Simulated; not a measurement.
# Magnetic state of SrFeO3 from several starts, part 2 of 2

A self-consistent run ends on one state, which hangs on the start. Several orders of SrFeO3 are therefore started and their energies compared.

Plane-wave spin-polarised DFT; first run at PBE with U = 4.5 eV on Fe d; each input names its own settings.

So far, largest site moment (μB): step 2 (run 1 (ferro +)) 3.43; step 3 (start 2: antiferro q=(0,1/2,1/2) +−) 3.32.

## Step 4: Order 3, typed as antiferro q=(0,0,1/2) +− (continued)

Level of this step: PBE with U = 4.5 eV on Fe d; plane-wave spin-polarised DFT, collinear, PAW, self-consistent single point; PAW set soft_1.

Site moment by atom:

| atom | site moment (μB) |
| --- | --- |
| Sr1 | 0.00 |
| Sr2 | 0.00 |
| Fe3 | 3.36 |
| Fe4 | -3.36 |
| O5 | 0.06 |
| O6 | -0.06 |
| O7 | 0.06 |
| O8 | -0.06 |
| O9 | 0.00 |
| O10 | 0.00 |

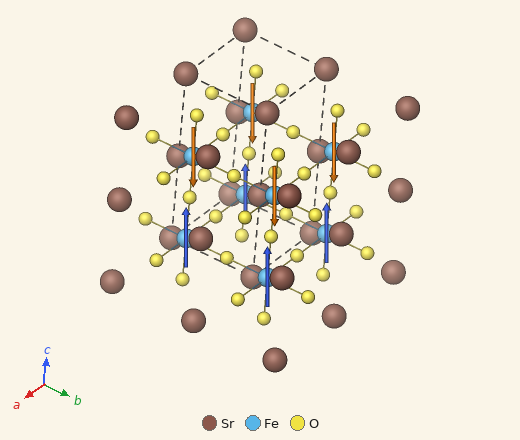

Site moment as arrows, the longest 3.36 μB. Up and down stand for the sign. Arrows give size and sign along the axis of quantisation, drawn up and down the page. The two directions have two colours. 2×2×1 cells are drawn. Some periodic images of atoms are drawn too.

The run ends antiferromagnetic, with moments up to 3.36 μB, 14.9 meV an atom above the first run in free energy.

## Step 5: Start 4: antiferro q=(1/2,1/2,1/2) +−

The shells start from the occupation matrices of the lowest run so far, in the hope that the orders share one orbital state.

The cell is doubled to 10 atoms to hold this order.

This run holds the same structure in another cell (a 3.829 → 7.658 Å, b 3.829 → 5.415 Å, c 7.658 → 5.415 Å, α 90.0 → 60.0°, β 90.0 → 45.0°, γ 90.0 → 45.0°).

The input, input.yaml:

```yaml
crystal:
  lattice:
    - [7.6576275866, 0.0, 0.0]
    - [3.8288137933, 3.8288137933, 0.0]
    - [3.8288137933, 0.0, 3.8288137933]
  atoms:
    - { symbol: Sr, position: [0.0, 0.0, 0.0] }
    - { symbol: Sr, position: [0.5, 0.0, 0.0] }
    - { symbol: Fe, position: [0.75, 0.5, 0.5], spin: 4.0 }
    - { symbol: Fe, position: [0.25, 0.5, 0.5], spin: -4.0 }
    - { symbol: O, position: [0.5, 0.5, 0.5] }
    - { symbol: O, position: [0.0, 0.5, 0.5] }
    - { symbol: O, position: [0.0, 0.0, 0.5] }
    - { symbol: O, position: [0.5, 0.0, 0.5] }
    - { symbol: O, position: [0.0, 0.5, 0.0] }
    - { symbol: O, position: [0.5, 0.5, 0.0] }
magnetization:
  spin_polarized: true
kpoints:
  mp_grid: { grid: [3, 6, 6] }
hamiltonian:
  xc: pbe
  hubbard:
    occupation_matrices:
      a1_more:
        matrix:
          - [0.888, 0.0, 0.0, 0.0, 0.0]
          - [0.0, 0.9974, 0.0, 0.0, 0.0]
          - [0.0, 0.0, 0.9974, 0.0, 0.0]
          - [0.0, 0.0, 0.0, 0.888, 0.0]
          - [0.0, 0.0, 0.0, 0.0, 0.9974]
      a1_less:
        matrix:
          - [0.3187, 0.0, 0.0, 0.0, 0.0]
          - [0.0, 0.1779, 0.0, 0.0, 0.0]
          - [0.0, 0.0, 0.1779, 0.0, 0.0]
          - [0.0, 0.0, 0.0, 0.3187, 0.0]
          - [0.0, 0.0, 0.0, 0.0, 0.1779]
    sites:
      - { site: 2, l: d, u_eff: 4.5, starting_ns: [{ spin: up, occupation_matrix: a1_more }, { spin: down, occupation_matrix: a1_less }] }
      - { site: 3, l: d, u_eff: 4.5, starting_ns: [{ spin: up, occupation_matrix: a1_less }, { spin: down, occupation_matrix: a1_more }] }
    projectors: ortho-atomic
  pseudopotentials: { kind: paw, paw: { folder: soft_1 } }
scf:
  occupations: { method: fermi_dirac, width: 0.05 }
  lower_state_search: "off"
checkpoint:
  write: ground.run
  compress: false
  write_wavefunctions: false
  write_every: 100000
```

The run is started by

```console
$ dft run input.yaml --threads 4 --pin off --max-ram 8192MiB --backend cpu --events-out ev --progress --plain --runs-dir out
```

Numbers of over 12 decimals in the logs are rounded to 6 here.

Log:

```text
[...]
Crystal: 10 atoms, lattice volume = 112.259 Å³
Basis set: ecut = 420 eV, 2133 PW (Γ)
Bands: 58, of which v1, the nominal top of the filled ones, is band 44 counted from 1 (43 counted from 0)
Symmetry: 48 space group operations
[...]
k-points: 10 of 108
[...]
Starting moments: Σ|m| = 8 μB on 2 of 10 sites
[...]
Free energy (F): -19452.822437 eV
[...]
Internal energy: -19452.806135 eV  (E = F + TS)
E sigma→0 (E₀):  -19452.814286 eV
Entropy (-TS):   -0.016302 eV (-1.630 meV/atom)
Fermi energy:    10.728910 eV
[...]
--- Specified on-site occupations, and those of the state reported ---
  electrons in the specified blocks: 11.8786 specified, 12.0027 found
[...]
Occupation matrices written to <dir>
[key lines of the parts left out:]
SCF converged after 19 iterations
Magnetization: 0.0000 μB (44.0000 up, 44.0000 down)
```

Elapsed: 2 s, on 4 threads of Intel Xeon 6975P-C (Granite Rapids), shared host; peak memory 0.58 GiB.

The run ends antiferromagnetic, with moments up to 3.25 μB, 55.6 meV an atom above the first run in free energy.

## Step 6: Energies of the orders

Lowest of the starts tried; no proof of the ground state. Ranking, by row:

| typed order | final state | order kept | energy over the lowest (meV an atom) | energy (meV a magnetic atom) | largest moment (μB) | net moment (μB a cell) | atoms |
| --- | --- | --- | --- | --- | --- | --- | --- |
| ferro + | ferromagnetic | yes | 0 | 0 | 3.432 | 4.073 | 5 |
| antiferro q=(0,0,1/2) +- | antiferromagnetic | yes | 14.87 | 74.33 | 3.362 | 0 | 10 |
| antiferro q=(0,1/2,1/2) +- | antiferromagnetic | yes | 32.47 | 162.3 | 3.315 | 0 | 10 |
| antiferro q=(1/2,1/2,1/2) +- | antiferromagnetic | yes | 55.63 | 278.1 | 3.252 | 0 | 10 |

## Step 7: Do the couplings give these energies?

Couplings from a run on the lowest state (constrained moments), the nearest shells, then any above a tenth of the largest J:

| pair | distance (Å) | mean J (meV) | range within the shell (meV) |
| --- | --- | --- | --- |
| Fe–Fe | 3.83 | 21.1 | 0 |
| Fe–Fe | 5.41 | -1.56 | 0 |
| Fe–Fe | 6.63 | 0.0607 | 0 |
| Fe–Fe | 7.66 | 0.704 | 0 |
| Fe–Fe | 8.56 | -0.0777 | 0 |
| Fe–Fe | 9.38 | 0.0127 | 0 |

With E = −Σ J e·e over ordered pairs, summed pair by pair out to 10.83 Å, the orders cost (meV a magnetic atom):

| typed order | self-consistent | from the couplings |
| --- | --- | --- |
| ferro + | 0.0 | 0.0 |
| antiferro q=(0,0,1/2) +- | 74.3 | 59.3 |
| antiferro q=(0,1/2,1/2) +- | 162.3 | 141.4 |
| antiferro q=(1/2,1/2,1/2) +- | 278.1 | 249.9 |

## Step 8: Summary of results

| Property | Result |
| --- | --- |
| lowest state found | ferromagnetic (typed ferro +) |
| largest site moment in that state | 3.43 μB |
| net moment a cell in that state | 4.07 μB |
| next state | antiferromagnetic, 74.3 meV a magnetic atom higher |

In words: Of the runs that finished, the ferromagnetic state from the start «ferro +» lies lowest, with moments up to 3.43 μB, 74 meV a magnetic atom below the next, an antiferromagnetic state. The moments on Fe change by no more than 6 % between the orders, so they keep their size. The couplings rank the orders as the self-consistent runs do; the largest miss is 28.2 meV, on an order at 278 meV.

Caveats: Only free energies at a smearing of 0.05 eV are compared; with states at the Fermi level the differences shift at zero width. Only 4 distinct collinear end states were compared; further patterns, canted and longer-period orders are not in the ranking. Computed site moments are spin alone, inside a sphere; measured ones hold the orbital part as well. The cell is a computed entry of a database, at its computed volume; whether it is the phase that this substance takes at low temperature was not checked, so the results belong to this structure alone. This state has no gap, for one spin at least. Whether the real crystal is a metal was not checked: correlation or a distortion that this level or cell lacks can open a gap in such compounds, and a U can create order in a metal.

Computed beside measured:

| quantity | measured | PBE with U = 4.5 eV on Fe d |
| --- | --- | --- |
| moment (Fe) (μB) | 2.96 | 3.43 (+15.9 %) |

Measured values from arxiv:1207.0921 (2012).

**Verdict.** The moment is off by +15.9 %. No cell relaxation is part of this session.

[Logs and program files are shortened in this print: banners, set-up blocks, solver, clock and traceback lines can be left out without a mark of their own.]

[Logs are printed without paths, hosts, clocks, repeated set-up lines and the standing remarks that a program may print on its own settings, such as how far it seeks lower states.]

[Hosts, paths, dates, database ids (printed as entryN), source tags and the programs' standing remarks are cut or masked in the printed files.]

[Where a cell is said to come from a database of computed structures, the database is the Materials Project.]
